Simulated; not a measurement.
Two G0W0 runs on RbCl (Fm-3m).

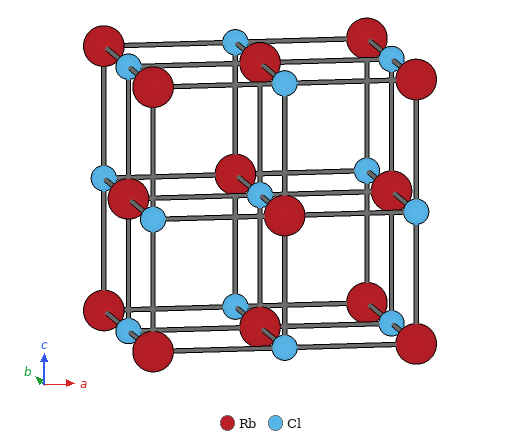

The structure (rubidium red, chlorine blue). Some periodic images of atoms are drawn too.

```
Rb Cl
1.0
     0.00000    3.28950    3.28950
     3.28950    0.00000    3.28950
     3.28950    3.28950    0.00000
Rb Cl
1 1
Direct
  0.00000 0.00000 0.00000
  0.50000 0.50000 0.50000
```

The cell and positions come from the Crystallography Open Database and are kept as given unless a step says otherwise.

The first (start PBE, 4×4×4 mesh, 457 empty bands, screening to 200 eV, PAW set soft_1 files; 1 × NVIDIA GB200 (shared by 2 runs) with 24 threads of Arm Neoverse V2, shared host) gave, on its mesh: starting gap 5.00 eV, G0W0 gap 7.74 eV, RPA ε∞ (mean) 2.19, 4.7 s.

The second gave: starting gap 5.00 eV, G0W0 gap 7.39 eV, RPA ε∞ (mean) 2.19, 2.5 s.

Q: What was changed in the input? Choose among start, files, mesh, bands and cutoff, frequency model or another key.

Changed: empty bands from 457 to 75 and screening cutoff (eV) from 200.0 to 60. The starting gap stayed, which rules out the functional and points to the GW step. Other changes could give like numbers; this is the one that was made.

Limits: not at the basis limit; no spin-orbit coupling.

[Paths, hosts, dates, memory and timing lines, banners, echoed tables and standing remarks are left out of the program output.]

[Logs are printed without paths, hosts, clocks, repeated set-up lines and the standing remarks that a program may print on its own settings, such as how far it seeks lower states.]

[Runs of the session that timed out or met a known fault of the program may be left out.]

[Cells called generated may have been cut or substituted from an entry of the Crystallography Open Database or the Materials Project.]

[Hosts, paths, dates, database ids (printed as entryN), source tags and the programs' standing remarks are cut or masked in the printed files.]
